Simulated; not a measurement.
# Optical absorption of HfS₂ by LDA, r²SCAN and PBE

HfS₂, trigonal, space group P3̄m1 (No. 164), with a = 3.640 Å and c = 6.056 Å. The same cell was run with LDA, r²SCAN and PBE on 9 × 9 × 4 k-points, for independent particles. The plot shows ε₂ for a field across the optic axis.

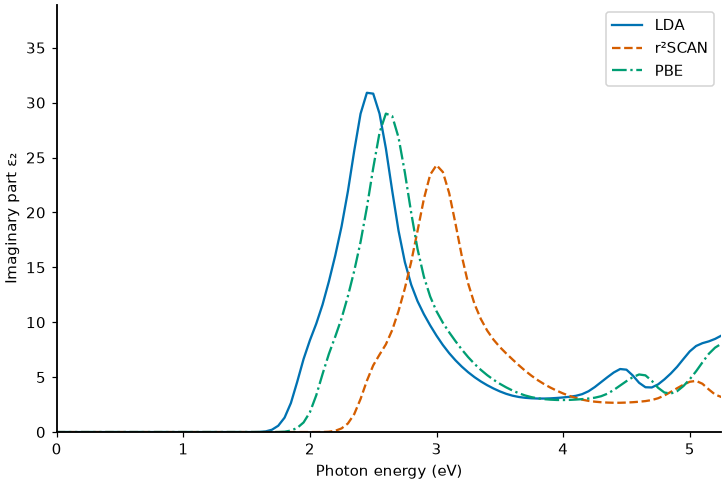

| functional | smallest vertical gap (eV) | ε∞, field across the optic axis | one peak of ε₂ (eV) |
| --- | --- | --- | --- |
| LDA | 1.83 | 11.41 | 2.5 |
| r²SCAN | 2.33 | 8.81 | 3.0 |
| PBE | 1.98 | 10.40 | 2.6 |

r²SCAN opens the widest vertical gap, 2.33 eV, 0.50 eV more than LDA, and has the lowest ε∞. Small bumps can be left over from the k-mesh. Excitons are missing, so measured absorption is stronger near its onset. Local fields are left out. With LDA the smallest gap of all, 1.07 eV on the mesh, is indirect; the weak absorption that sets in there needs phonons and is missing here. These functionals as a rule give too small a gap, while the missing spin–orbit coupling, sizeable for Hf, as a rule widens it.

Values given without a source come from calculations.

Measured cost of the runs behind these results (SCF and optical response, HfS2, 3 atoms, k-mesh 7×7×4, dense mesh 9×9×4), all on 4 threads of Intel Xeon Platinum 8488C (Sapphire Rapids), shared host:

| level | cutoff | wall time |
| --- | --- | --- |
| PBE | 420 eV | 47 s |
| LDA | 420 eV | 50 s |
| r2SCAN | 500 eV | 58 s |
